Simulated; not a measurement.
# Surface and inner atoms of Ta: density of states

A free-standing slab of Ta with (211) faces, 12 atomic layers thick. Computed with PBEsol (a plane-wave cutoff of 420 eV and 20 × 20 × 1 k-points). Curves are smoothed (Gaussian, σ = 0.15 eV).

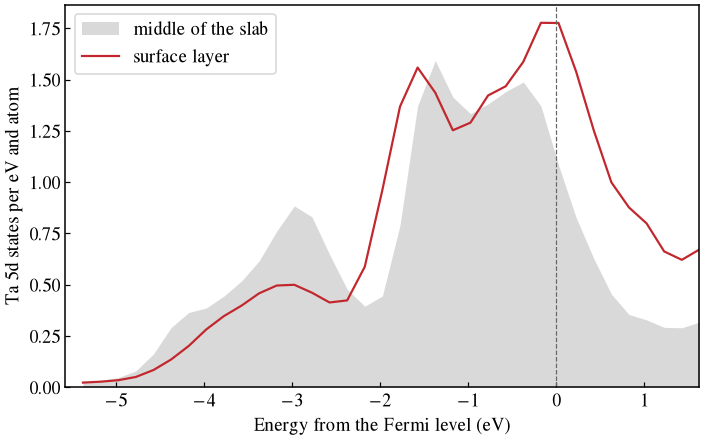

In the range drawn the filled Ta 5d states of a surface atom lie at −1.51 eV on average, those of an atom in the middle of the slab at −1.74 eV. At the Fermi level the surface atom has 1.8 Ta 5d states per eV, the inner one 1.1.

The run has no spin–orbit coupling, which matters for Ta. So thin a slab has no true bulk in its middle.

Cost of the run (SCF, states at listed k-points and DOS, PBEsol, Ta, 12 atoms, k-mesh 20×20×1, cutoff 420 eV): 52 s of wall time on 8 threads of Arm Neoverse V2, shared host.
